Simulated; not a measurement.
**Geometry relaxation of Si16C (part 1 of 4)**

- system: Si16C (slab, 17 atoms in the cell)
- method: DFT PBE, scalar-relativistic, plane waves, PAW, PAW set soft_1, spin-polarised

The structure derives from a Materials Project entry. The input holds or restrains some coordinates. Forces given for the steps count only the free coordinates. Figures and captions count atoms from 1; the log counts them from 0 in places.

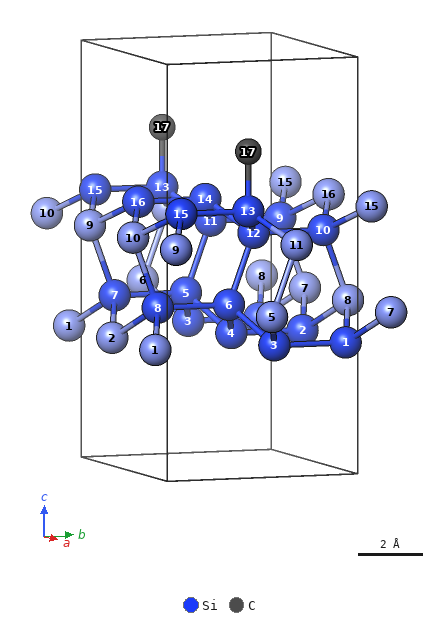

The starting structure (ball-and-stick view of the cell of the calculation, with the vacuum cut short, seen slightly off an axis; neighbours outside the cell are drawn fainter; atoms are numbered from 1 in the order of the input). An atom can appear more than once, as a periodic image. Near neighbours in the periodic cell (some may lie outside the picture): Si has 3 Si at 2.24 to 2.38 Å; Si has 4 Si at 2.31 to 2.38 Å; Si has 1 C at 1.88 Å and 3 Si at 2.24 to 2.31 Å; C has 1 Si at 1.88 Å.

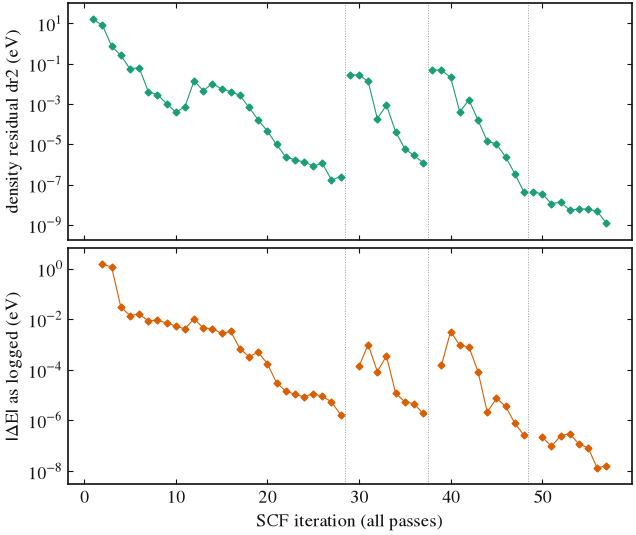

Convergence of the self-consistent field: density residual dr2 and size of the energy change against the SCF iteration. The dotted lines part the SCF passes of the relaxation: geometry steps, rejected trials and re-solves on a re-selected basis. The passes take 28, 9, 11 and 9 iterations.

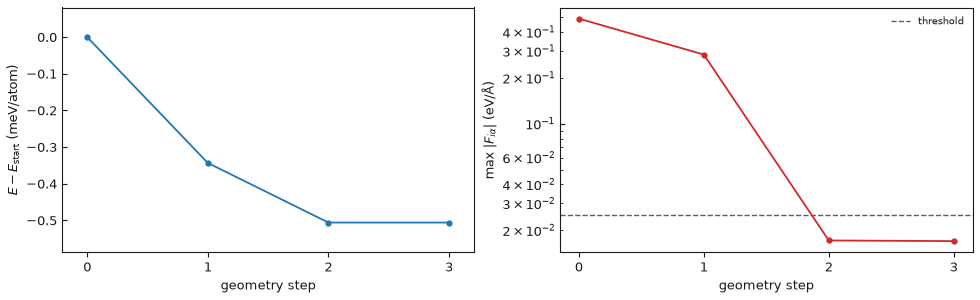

Progress of the restrained relaxation, step by step (the first geometry is step 0 here and step 1 in the log).

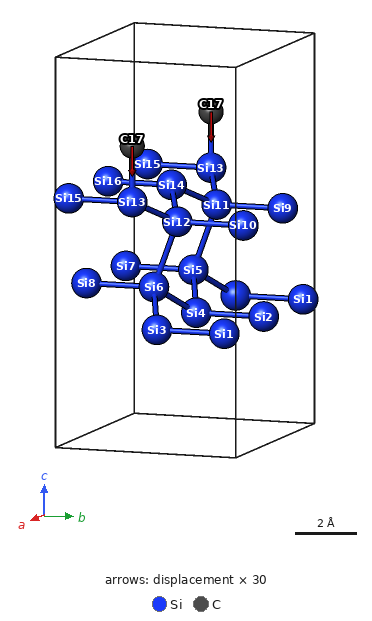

The starting structure with the displacements as red arrows, magnified 30 times (ball-and-stick view of the cell of the calculation, with the vacuum cut short, seen slightly off an axis). Over 3 geometry steps the energy falls by 0.5 meV per atom. The largest force component goes from 0.49 to 0.017 eV/Å. The atom that moves furthest is C17 (0.035 Å). Si stays in place. The lattice vectors keep their values. Among the contacts that change: Si13–C17 1.880 → 1.845 Å. (Atoms are counted from 1 in the order of the input.)

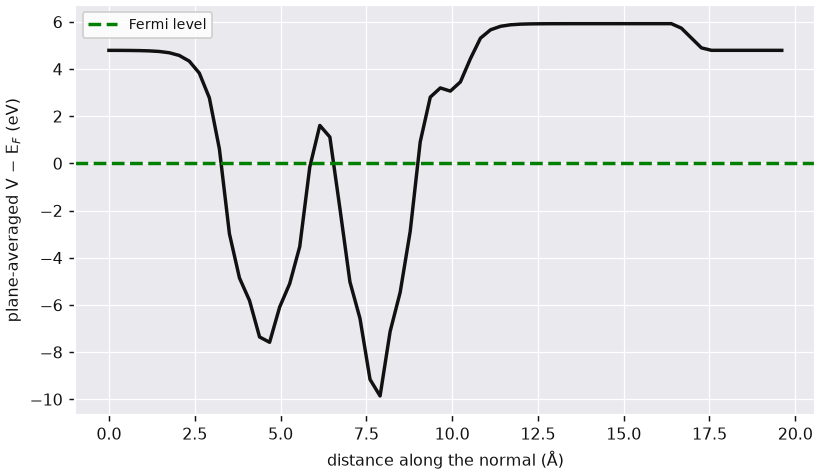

Plane average of the electrostatic potential energy of an electron across the cell, from the Fermi level. The vacuum level lies 5.93 eV above the Fermi level on the upper side and 4.80 eV on the lower.

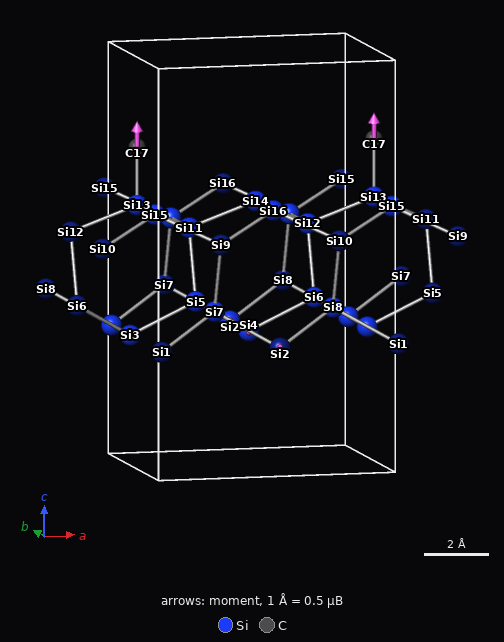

Magnetic moments of the sites as pink arrows (ball-and-stick view of the cell of the calculation, with the vacuum cut short, seen slightly off an axis; neighbours outside the cell are drawn fainter; atoms are numbered from 1 in the order of the input); small moments hardly show. The run is collinear, so the axis drawn is arbitrary. Site moments: C17 (0.42 μB); Si4 (−0.09 μB); Si2 (0.07 μB). They are counted near the atoms and needn't add up to the moment of the cell.

These pictures come from the run below.

Input:
```yaml
crystal:
  lattice:
    - [7.7021643869, 0.0, 0.0]
    - [0.0, 6.3646811531, 0.0]
    - [0.0, 0.0, 19.7525434939]
  atoms:
    - { symbol: Si, position: [0.0, 0.9370679262, 0.202505566] }
    - { symbol: Si, position: [0.5, 0.9370679262, 0.202505566] }
    - { symbol: Si, position: [0.0, 0.5629320738, 0.202505566] }
    - { symbol: Si, position: [0.5, 0.5629320738, 0.202505566] }
    - { symbol: Si, position: [0.25, 0.4370679262, 0.2587875163] }
    - { symbol: Si, position: [0.75, 0.4370679262, 0.2587875163] }
    - { symbol: Si, position: [0.25, 0.0629320738, 0.2587875163] }
    - { symbol: Si, position: [0.75, 0.0629320738, 0.2587875163] }
    - { symbol: Si, position: [0.25, 0.9333044689, 0.3720589473] }
    - { symbol: Si, position: [0.75, 0.9333044689, 0.3720589473] }
    - { symbol: Si, position: [0.25, 0.5666955311, 0.3720589473] }
    - { symbol: Si, position: [0.75, 0.5666955311, 0.3720589473] }
    - { symbol: Si, position: [0.0, 0.4259907553, 0.4177964978] }
    - { symbol: Si, position: [0.5, 0.4259907553, 0.4177964978] }
    - { symbol: Si, position: [0.0, 0.0740092447, 0.4177964978] }
    - { symbol: Si, position: [0.5, 0.0740092447, 0.4177964978] }
    - { symbol: C, position: [0.0, 0.4259907553, 0.5129741138], spin: 2.0 }
basis:
  ecutwfc: 420
kpoints:
  mp_grid: { grid: [4, 4, 1] }
hamiltonian:
  xc: pbe
  pseudopotentials: { kind: paw, paw: { folder: soft_1 } }
scf:
  occupations: { method: gaussian, width: 0.05 }
output:
  forces: true
  eigenvalues: true
  populations: true
magnetization:
  spin_polarized: true
relax:
  adjacent_minimum: "off"
  f_tol: 0.025
  max_steps: 16
  constraints:
    - { sites: [0, 1, 2, 3, 4, 5, 6, 7, 8, 9, 10, 11, 12, 13, 14, 15] }
    - { sites: [16], fix: xy }
efield:
  axis: 3
  dipole_correction: true
  ramp_width: 0.04
```

Launch command:
```bash
dft run input.yaml --threads 4 --pin off --max-ram 12288MiB --backend cpu --events-out ev --progress --plain --runs-dir out
```

Log:
```
Engine: dft, aarch64-unknown-linux-gnu
Pseudopotentials: kind: paw
Pseudopotential: Si, paw, valence charge 4, recommended cutoff 420 eV (normal), [file]
Pseudopotential: C, paw, valence charge 4, recommended cutoff 420 eV (normal), [file]
Functional definition: PBE
  parameter kappa = 0.804
  parameter beta = 0.06672455060314922
  exchange = pbe_x(kappa = kappa, mu = beta*pi^2/3)
  correlation = pbe_c(beta = beta)
Crystal: 17 atoms, lattice volume = 968.306 Å³
Basis set: ecut = 420 eV, 18943 PW (Γ), exchange–correlation on 108×90×270 points (8 copies of the dense FFT grid, shifted against one another)
Bands: 52, of which v1, the nominal top of the filled ones, is band 34 counted from 1 (33 counted from 0)
Symmetry: 2 space group operations
k-points: 9 of 16 (time reversal used)
Non-local potential: Si, projectors of the file, l = 0: 2, l = 1: 2, l = 2: 1
Non-local potential: C, projectors of the file, l = 0: 2, l = 1: 2, l = 2: 1
PAW form: soft (Blöchl's): semilocal exchange-correlation on the pseudo side does not see the compensation charge
PAW one-centre angular grid: Si, 110 points (default); XC on 64 Gauss nodes
PAW one-centre angular grid: C, 110 points (default); XC on 64 Gauss nodes
Initial density: superposition of atomic densities (neutral atoms: chi_scale 0, normalization atom)
Starting moments: Σ|m| = 2 μB on 1 of 17 sites
Initial wavefunctions: pseudopotential atomic-orbital guess
Functional: x = pbe(κ = 0.804, μ = 0.2195149727645171), c = pbe(β = 0.06672455060314922)
```

Time and hardware: the PBE relaxation behind this (17 atoms in its input) took 2.3 min on 4 threads of Arm Neoverse V2, with a peak memory of 1.8 GiB. The host was shared, and the program was a development build.
